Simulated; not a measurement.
# Molecular dynamics of C2H6O2Si (part 1 of 2)

C2H6O2Si, SMILES OC(O)=C[SiH3], computed with RKS r2SCAN/6-31G*.

The geometry comes from this level: PBE0-D4/def2-TZVP. Figures and captions count atoms from 1; the log counts them from 0 in places.

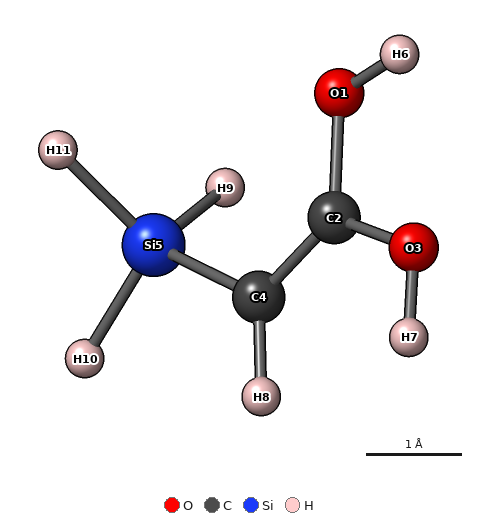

**Figure 1.** The starting structure (ball-and-stick view, seen at a tilt; atoms are numbered from 1 in the order of the input). Bond lengths as drawn: C–C 1.34 Å, C–H 1.08 Å, C–O 1.34 to 1.35 Å, C–Si 1.84 Å, H–O 0.96 Å and H–Si 1.49 Å.

**Input**
```yaml
crystal:
  periodic: [false, false, false]
  atoms:
    - {symbol: O, position_ang: [-1.298104, -0.224433, 1.138837]}
    - {symbol: C, position_ang: [0.030303, -0.116692, 1.037349]}
    - {symbol: O, position_ang: [0.604492, -0.206315, 2.254983]}
    - {symbol: C, position_ang: [0.652683, 0.054903, -0.134192]}
    - {symbol: Si, position_ang: [-0.242472, 0.165407, -1.740769]}
    - {symbol: H, position_ang: [-1.529719, -0.336348, 2.067162]}
    - {symbol: H, position_ang: [1.557934, -0.123582, 2.159599]}
    - {symbol: H, position_ang: [1.734345, 0.129863, -0.112817]}
    - {symbol: H, position_ang: [-1.188515, 1.314325, -1.788112]}
    - {symbol: H, position_ang: [0.767937, 0.351323, -2.817295]}
    - {symbol: H, position_ang: [-1.023584, -1.065451, -2.044044]}
basis:
  gaussian: {orbitals: "6-31G*"}
hamiltonian: {xc: {name: r2SCAN}}
md: {timestep: 1 fs, n_steps: 20, ensemble: nvt_nose_hoover, temperature: 300, initial_velocities: maxwell_boltzmann, seed: 680}
```

Run on 4 threads of Arm Neoverse V2, 23 GiB of memory available, shared host.

Launch command:
```bash
dft run in.yaml --threads 4 --pin off --events-out ev --progress --plain --max-ram 10444MiB
```

**What the program printed**
```
Functional definition: r2SCAN
  name "r2SCAN"
  cite "Furness, Kaplan, Ning, Perdew & Sun, J. Phys. Chem. Lett. 11, 8208 (2020) doi:10.1021/acs.jpclett.0c02405"
  cite "Furness, Kaplan, Ning, Perdew & Sun, J. Phys. Chem. Lett. 11, 9248 (2020) doi:10.1021/acs.jpclett.0c03077"
  parent r2scan
  parameter k0 = 0.174
  parameter k1 = 0.065
  parameter a1 = 4.9479
  exchange = r2scan_x(k0 = k0, k1 = k1, a1 = a1)
  correlation = r2scan_c
1074 factors; their error is unknown
mean field evaluation 1: about -14130.8313 eV, gradient 6.0e1 eV
mean field evaluation 2: about -14125.1170 eV, gradient 7.7e1 eV
mean field evaluation 4: about -14137.9438 eV, gradient 5.5e0 eV
mean field evaluation 8: about -14137.9350 eV, gradient 2.7e-1 eV
mean field evaluation 16: about -14137.9351 eV, gradient 1.3e-5 eV
mean field -14137.93513279 eV, -519.5595330932 hartree, gradient 1.3e-5 eV, S^2 0.000000; 0 other end points of the search recorded, 0 dependent functions left out
the calculation of the forces begins
reference -14137.93514188 eV, -519.5595334274 hartree; 24, 24 occupied and 67, 67 virtual orbitals, 1074 factors
md step     0: t =     0.00 fs  T =   300.0 K  F+E_penalty+E_count = -14137.93513279 eV  E_kin = 0.349002 eV  conserved = -14137.58613079 eV  (28 SCF iters)
these checks for a lower state are left out or cut short: starts, cluster_reference, orbital_swaps, neighbouring_geometries, increment
1074 factors; their error is unknown
mean field -14137.89116658 eV, -519.5579173650 hartree, gradient 1.3e-5 eV, S^2 0.000000; 0 other end points of the search recorded, 0 dependent functions left out
[... from here on the field's lines of each further geometry are left out, up to the last ...]
md step     1: t =     1.00 fs  T =   265.8 K  F+E_penalty+E_count = -14137.89116658 eV  E_kin = 0.309200 eV  conserved = -14137.58196701 eV  (31 SCF iters)
md step     2: t =     2.00 fs  T =   209.9 K  F+E_penalty+E_count = -14137.82140788 eV  E_kin = 0.244136 eV  conserved = -14137.57727978 eV  (32 SCF iters)
md step     3: t =     3.00 fs  T =   182.6 K  F+E_penalty+E_count = -14137.79155190 eV  E_kin = 0.212416 eV  conserved = -14137.57916283 eV  (32 SCF iters)
md step     4: t =     4.00 fs  T =   171.3 K  F+E_penalty+E_count = -14137.78014812 eV  E_kin = 0.199311 eV  conserved = -14137.58089767 eV  (32 SCF iters)
md step     5: t =     5.00 fs  T =   154.0 K  F+E_penalty+E_count = -14137.75928411 eV  E_kin = 0.179191 eV  conserved = -14137.58020058 eV  (31 SCF iters)
md step     6: t =     6.00 fs  T =   136.5 K  F+E_penalty+E_count = -14137.73742784 eV  E_kin = 0.158797 eV  conserved = -14137.57879688 eV  (32 SCF iters)
md step     7: t =     7.00 fs  T =   135.1 K  F+E_penalty+E_count = -14137.73563498 eV  E_kin = 0.157142 eV  conserved = -14137.57873023 eV  (32 SCF iters)
md step     8: t =     8.00 fs  T =   147.3 K  F+E_penalty+E_count = -14137.75268511 eV  E_kin = 0.171407 eV  conserved = -14137.58160780 eV  (32 SCF iters)
md step     9: t =     9.00 fs  T =   142.2 K  F+E_penalty+E_count = -14137.74807445 eV  E_kin = 0.165420 eV  conserved = -14137.58309628 eV  (31 SCF iters)
md step    10: t =    10.00 fs  T =   109.3 K  F+E_penalty+E_count = -14137.70570418 eV  E_kin = 0.127118 eV  conserved = -14137.57914127 eV  (32 SCF iters)
md step    11: t =    11.00 fs  T =    89.0 K  F+E_penalty+E_count = -14137.68025869 eV  E_kin = 0.103582 eV  conserved = -14137.57733531 eV  (32 SCF iters)
md step    12: t =    12.00 fs  T =   102.0 K  F+E_penalty+E_count = -14137.69792677 eV  E_kin = 0.118678 eV  conserved = -14137.58002373 eV  (32 SCF iters)
md step    13: t =    13.00 fs  T =   122.6 K  F+E_penalty+E_count = -14137.72269809 eV  E_kin = 0.142669 eV  conserved = -14137.58095735 eV  (32 SCF iters)
md step    14: t =    14.00 fs  T =   135.5 K  F+E_penalty+E_count = -14137.73668975 eV  E_kin = 0.157588 eV  conserved = -14137.58022396 eV  (31 SCF iters)
md step    15: t =    15.00 fs  T =   146.7 K  F+E_penalty+E_count = -14137.74900766 eV  E_kin = 0.170621 eV  conserved = -14137.57974029 eV  (32 SCF iters)
md step    16: t =    16.00 fs  T =   160.2 K  F+E_penalty+E_count = -14137.76566698 eV  E_kin = 0.186349 eV  conserved = -14137.58094139 eV  (32 SCF iters)
md step    17: t =    17.00 fs  T =   160.9 K  F+E_penalty+E_count = -14137.76800882 eV  E_kin = 0.187207 eV  conserved = -14137.58272531 eV  (29 SCF iters)
md step    18: t =    18.00 fs  T =   133.9 K  F+E_penalty+E_count = -14137.73396504 eV  E_kin = 0.155746 eV  conserved = -14137.58043435 eV  (32 SCF iters)
md step    19: t =    19.00 fs  T =   109.3 K  F+E_penalty+E_count = -14137.70051569 eV  E_kin = 0.127186 eV  conserved = -14137.57580171 eV  (32 SCF iters)
the calculation of the forces begins
reference -14137.73039770 eV, -519.5520092176 hartree; 24, 24 occupied and 67, 67 virtual orbitals, 1074 factors
1074 factors; their error is unknown
mean field evaluation 192: about -14137.7304 eV, gradient 2.1e-3 eV
mean field -14137.73038867 eV, -519.5520088856 hartree, gradient 1.5e-5 eV, S^2 0.000000; 1 other end points of the search recorded, 0 dependent functions left out
the calculation of the forces begins
reference -14137.73039770 eV, -519.5520092176 hartree; 24, 24 occupied and 67, 67 virtual orbitals, 1074 factors
md step    20: t =    20.00 fs  T =   133.3 K  F+E_penalty+E_count = -14137.73038867 eV  E_kin = 0.155069 eV  conserved = -14137.57806605 eV  (29 SCF iters)
```

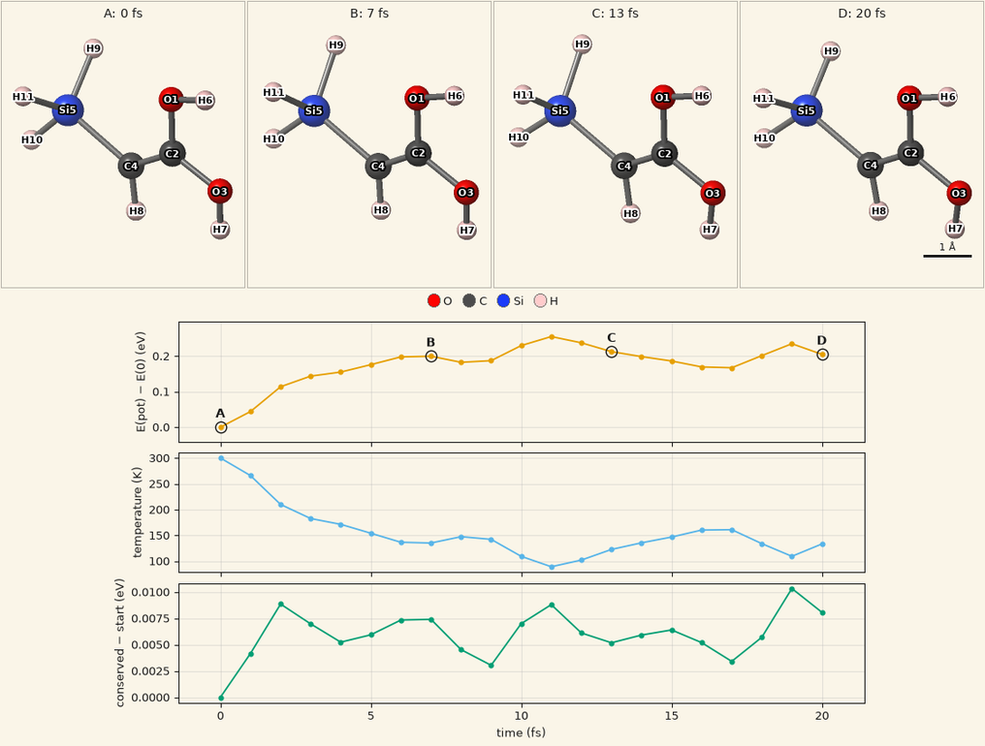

**Figure 2.** Frames of the molecular dynamics (ball-and-stick, seen at a tilt) above the curves, on which the letters mark them. The trajectory kept here has 21 frames over 20 fs. The temperature starts at 300 K, ranges from 89 to 300 K and averages 128 K over the second half. The potential energy ends 0.205 eV above its first value. The conserved quantity stays within 0.01 eV. After an unweighted best fit of the last frame on the first, the root-mean-square displacement is 0.09 Å.

```
Total energy: -14137.73039770 eV, -519.5520092176 hartree
Atom 0 at    -1.347107    -0.244170     1.151160 Å, force     1.380504    -0.105027    -1.462409 eV/Å
Atom 1 at     0.008474    -0.137956     1.040910 Å, force    -0.311240     0.315795     0.256998 eV/Å
Atom 2 at     0.648789    -0.205232     2.266690 Å, force     0.291732     0.099397    -1.145699 eV/Å
Atom 3 at     0.646044     0.070427    -0.132343 Å, force    -0.594686    -0.141181     0.332063 eV/Å
Atom 4 at    -0.228614     0.176041    -1.752728 Å, force    -0.050825    -1.553203    -0.278702 eV/Å
Atom 5 at    -1.551669    -0.175670     2.066191 Å, force    -0.498655     0.039712     1.704074 eV/Å
Atom 6 at     1.600063    -0.067050     2.017274 Å, force    -0.849536    -0.160825     0.647357 eV/Å
Atom 7 at     1.709249     0.116589    -0.010174 Å, force     0.740090     0.065336    -0.357964 eV/Å
Atom 8 at    -1.092859     1.347103    -1.855386 Å, force    -0.509628     0.390501    -0.010464 eV/Å
Atom 9 at     0.719489     0.267397    -2.916120 Å, force     0.015527    -0.028521     0.294288 eV/Å
Atom 10 at    -1.038090    -1.150053    -1.949963 Å, force     0.386717     1.078014     0.020459 eV/Å
Dipole moment:     0.273889     0.079973     0.514121 e Å
```

**Trajectory as extended XYZ (Å, eV, eV/Å), 21 frames, from step=0 to step=20**
```
11
Properties=species:S:1:pos:R:3:forces:R:3 step=0 time_fs=0.0 energy=-14137.93513 temperature=300.0
O    -1.2981   -0.2244    1.1388   -0.4426   0.0075  -0.3822
C     0.0303   -0.1167    1.0373    0.0516  -0.0039   0.0812
O     0.6045   -0.2063    2.2550   -0.2377  -0.0822   0.5962
C     0.6527    0.0549   -0.1342    0.2212   0.0727  -0.5268
Si   -0.2425    0.1654   -1.7408    0.0051  -0.0073   0.0700
H    -1.5297   -0.3363    2.0672   -0.0602  -0.0454   0.3906
H     1.5579   -0.1236    2.1596    0.4025   0.0380  -0.0761
H     1.7343    0.1299   -0.1128    0.1537   0.0099   0.0074
H    -1.1885    1.3143   -1.7881   -0.0645   0.0420  -0.0446
H     0.7679    0.3513   -2.8173    0.0294   0.0089  -0.0624
H    -1.0236   -1.0655   -2.0440   -0.0584  -0.0402  -0.0532
11
Properties=species:S:1:pos:R:3:forces:R:3 step=1 time_fs=1.0 energy=-14137.89117 temperature=265.8
O    -1.3036   -0.2252    1.1407    0.0209   0.1296  -1.6445
C     0.0267   -0.1213    1.0378    0.2253   0.0755   0.2221
O     0.6090   -0.2052    2.2533    0.2898  -0.0674   0.6345
C     0.6524    0.0555   -0.1291    0.7280   0.1410  -0.8702
Si   -0.2397    0.1680   -1.7420   -0.0615  -0.7421   0.0227
H    -1.5398   -0.3228    2.0452   -0.3567  -0.1821   1.6523
H     1.5776   -0.1207    2.1651   -0.3545  -0.0169  -0.1149
H     1.7518    0.1340   -0.1262   -0.4567  -0.0534   0.1175
H    -1.1956    1.2807   -1.7902   -0.2615   0.4082  -0.0559
H     0.7658    0.3448   -2.8318   -0.0362  -0.0025   0.0269
H    -1.0570   -1.0781   -2.0315    0.2631   0.3102   0.0094
11
Properties=species:S:1:pos:R:3:forces:R:3 step=2 time_fs=2.0 energy=-14137.82141 temperature=209.9
O    -1.3090   -0.2259    1.1415    0.2519   0.1330  -2.0166
C     0.0232   -0.1258    1.0384    0.3771   0.1550   0.3421
O     0.6137   -0.2041    2.2520    0.6183  -0.0660   0.6714
C     0.6527    0.0562   -0.1247    1.0278   0.1893  -1.1587
Si   -0.2370    0.1704   -1.7432   -0.1132  -1.3201   0.0004
H    -1.5534   -0.3110    2.0390   -0.4176  -0.1985   2.0071
H     1.5940   -0.1180    2.1694   -0.8893  -0.0560  -0.1626
H     1.7650    0.1376   -0.1385   -0.8662  -0.1018   0.2263
H    -1.2052    1.2510   -1.7928   -0.4218   0.7100  -0.0655
H     0.7633    0.3383   -2.8461   -0.0963  -0.0096   0.1118
H    -1.0878   -1.0877   -2.0188    0.5292   0.5646   0.0443
11
Properties=species:S:1:pos:R:3:forces:R:3 step=3 time_fs=3.0 energy=-14137.79155 temperature=182.6
O    -1.3143   -0.2265    1.1411    0.1268   0.0264  -1.1784
C     0.0201   -0.1301    1.0393    0.5024   0.2364   0.4191
O     0.6188   -0.2030    2.2511    0.5756  -0.0923   0.7053
C     0.6538    0.0571   -0.1212    1.0360   0.2061  -1.3514
Si   -0.2343    0.1723   -1.7444   -0.2087  -1.6603   0.0085
H    -1.5709   -0.3011    2.0521   -0.1244  -0.1040   1.1367
H     1.6018   -0.1158    2.1723   -1.0193  -0.0631  -0.2201
H     1.7698    0.1402   -0.1486   -0.9896  -0.1266   0.3177
H    -1.2188    1.2280   -1.7961   -0.4804   0.8796  -0.0698
H     0.7598    0.3317   -2.8593   -0.1396  -0.0108   0.1794
H    -1.1136   -1.0920   -2.0058    0.7210   0.7087   0.0529
11
Properties=species:S:1:pos:R:3:forces:R:3 step=4 time_fs=4.0 energy=-14137.78015 temperature=171.3
O    -1.3195   -0.2271    1.1400   -0.1372  -0.0899   0.1191
C     0.0173   -0.1343    1.0405    0.5968   0.3212   0.4286
O     0.6242   -0.2020    2.2506    0.1299  -0.1499   0.7307
C     0.6558    0.0581   -0.1188    0.7322   0.1858  -1.4200
Si   -0.2316    0.1737   -1.7456   -0.3922  -1.7343   0.0439
H    -1.5897   -0.2922    2.0760    0.3136   0.0006  -0.1938
H     1.5998   -0.1142    2.1730   -0.7127  -0.0341  -0.2834
H     1.7652    0.1416   -0.1557   -0.8078  -0.1247   0.3799
H    -1.2370    1.2135   -1.8000   -0.3971   0.8856  -0.0660
H     0.7551    0.3250   -2.8707   -0.1588  -0.0063   0.2211
H    -1.1326   -1.0895   -1.9922    0.8332   0.7462   0.0398
11
Properties=species:S:1:pos:R:3:forces:R:3 step=5 time_fs=5.0 energy=-14137.75928 temperature=154.0
O    -1.3248   -0.2278    1.1390   -0.2828  -0.1540   1.1027
C     0.0151   -0.1382    1.0421    0.6560   0.4088   0.3556
O     0.6297   -0.2011    2.2505   -0.6292  -0.2328   0.7460
C     0.6584    0.0593   -0.1175    0.1436   0.1289  -1.3584
Si   -0.2292    0.1745   -1.7468   -0.6564  -1.5695   0.1016
H    -1.6054   -0.2833    2.0981    0.6472   0.0538  -1.1951
H     1.5910   -0.1129    2.1710   -0.0629   0.0250  -0.3486
H     1.7528    0.1418   -0.1591   -0.3474  -0.0969   0.4072
H    -1.2591    1.2075   -1.8045   -0.1819   0.7494  -0.0532
H     0.7488    0.3182   -2.8801   -0.1503   0.0031   0.2322
H    -1.1435   -1.0798   -1.9782    0.8641   0.6841   0.0101
```

Run time: the run behind this (11 atoms in its input) took 39 s on 4 threads of Arm Neoverse V2. The machine was shared with other jobs. The program was a development build.
